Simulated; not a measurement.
# Charge states of Cl_N in Si₃N₄

Cl on an N site (Cl_N) in Si₃N₄ (P6₃/m), in a supercell of 126 atoms. The total energies were computed with PBEsol. Formation energies are given with chemical potentials of the pure elements. For N that is the N-rich limit. Other conditions shift all charge states alike, by an amount that depends on the compounds of Cl too. The solid line is the lowest formation energy, dotted lines continue each charge state, and the slope is the charge.

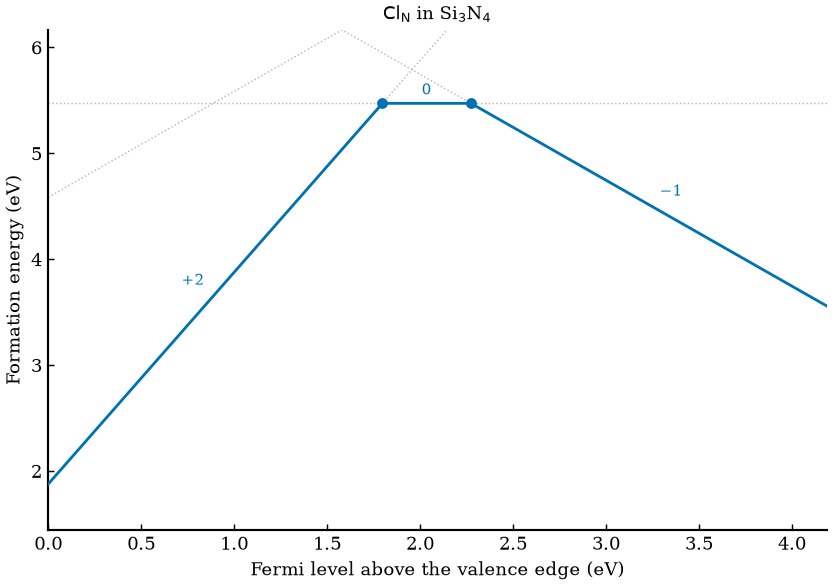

As the Fermi level rises through the gap, the lowest state goes +2 → 0 → −1. The transition levels are ε(+2/0) = 1.80 eV and ε(0/−1) = 2.27 eV above the valence edge. +1 is never the lowest state: the defect goes from +2 straight to 0, which is called negative-U behaviour.

```
charge state  formation energy at the valence edge (eV)  at the conduction edge (eV)
          +2                                       1.88                        10.25
          +1                                       4.59                         8.77
           0                                       5.47                         5.47
          −1                                       7.75                         3.56
```

Charge states from +2 to −1 were run. Charged states carry corrections for the periodic images and the potential's zero, of up to 0.99 eV. The gap of 4.19 eV is that of PBEsol, which is as a rule too small; with a hybrid functional levels can move by an eV or more too. Cl is taken from the pure element. If one of its compounds is more stable under these conditions, the defect costs more, by the same amount in every charge state.

Measured cost of this study's runs, whether or not they are used above, all on 4 threads of Intel Xeon Platinum 8124M at 3.00GHz (Skylake/Cascade Lake), shared host:

| run | level | formula | atoms | charge | k-mesh | cutoff | runs | wall time |
| --- | --- | --- | --- | --- | --- | --- | --- | --- |
| relaxation of atoms | PBEsol, spin-polarised | Si54N71Cl | 126 | -1 | 1×1×1 | 420 eV | 1 | 17 min |
| relaxation of atoms | PBEsol | Si54N71Cl | 126 | 0 | 1×1×1 | 420 eV | 1 | 6.4 min |
| relaxation of atoms | PBEsol, spin-polarised | Si54N71Cl | 126 | +1 | 1×1×1 | 420 eV | 1 | 10 min |
| relaxation of atoms | PBEsol | Si54N71Cl | 126 | +2 | 1×1×1 | 420 eV | 1 | 3.1 min |
| relaxation of atoms | PBEsol | Si3N4 | 42 | 0 | 1×1×3 | 420 eV | 1 | 9.9 s |
| SCF and bands | PBEsol | Si3N4 | 14 | 0 | 4×4×9 | 420 eV | 2 | 11 s each |
| SCF and fields at the nuclei, from a saved state | PBEsol, spin-polarised | Si54N71Cl | 126 | -1 | 2×2×2 | 420 eV | 1 | 4.6 min |
| SCF, from a saved state | PBEsol | Si54N71Cl | 126 | 0 | 2×2×2 | 420 eV | 4 | 1.8 to 2 min each |
| SCF and fields at the nuclei, from a saved state | PBEsol, spin-polarised | Si54N71Cl | 126 | +1 | 2×2×2 | 420 eV | 1 | 4.2 min |
| SCF, from a saved state | PBEsol | Si54N71Cl | 126 | +2 | 2×2×2 | 420 eV | 1 | 1.9 min |
| SCF | PBEsol | Si3N4 | 42 | 0 | 2×2×6 | 420 eV | 1 | 12 s |
| place-levels (post-processing) | PBEsol | Si54N71Cl | 126 | 0 | – | – | 1 | 1 s |

Each time is that of one step. Some steps read the files of earlier runs, which need not all be listed here.
